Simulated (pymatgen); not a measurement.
# HgBr₂: powder lines of still and of vibrating atoms

HgBr₂ in the trigonal space group P3, a = 7.184 Å and c = 6.827 Å (computed by DFT). The lines were computed for Cu Kα₁ radiation (1.5406 Å) by kinematic theory, once with the atoms at rest and then with B factors that average 1.04 Å², 2.07 Å² and 4.14 Å². Each pattern is scaled to its strongest line; the right panel compares each line with its height for atoms at rest, relative to the line at the lowest angle.

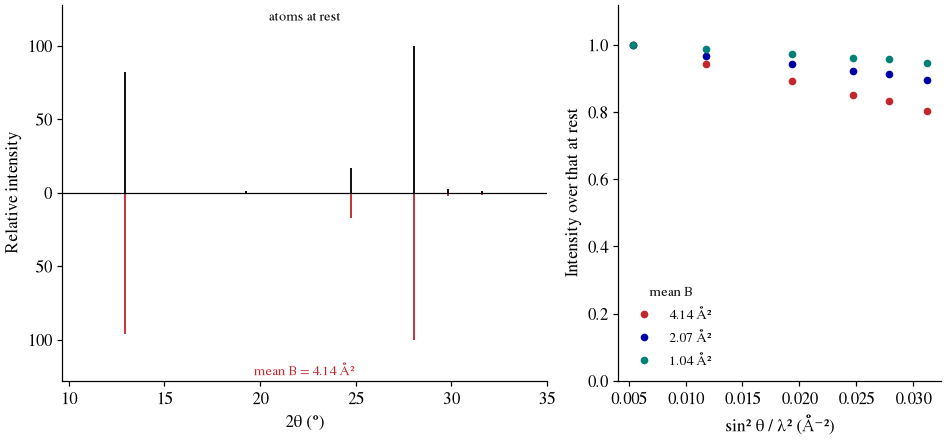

Thermal motion leaves every line where it is and weakens it by exp(−2B sin² θ/λ²), the more the higher the angle. (201) at 31.58°, the line at the highest angle that all runs share, keeps 80 % of its intensity when B averages 4.14 Å², measured against (001) at 12.96°. The formula with that mean B gives 81 %. The structure is taken as given: this run doesn't tell whether it is the form that the compound takes at room conditions.

Run times and hardware (pymatgen, X-ray powder pattern, HgBr2): 4 runs, 1.3 s each, on 1 thread of Arm Neoverse V2, shared host.
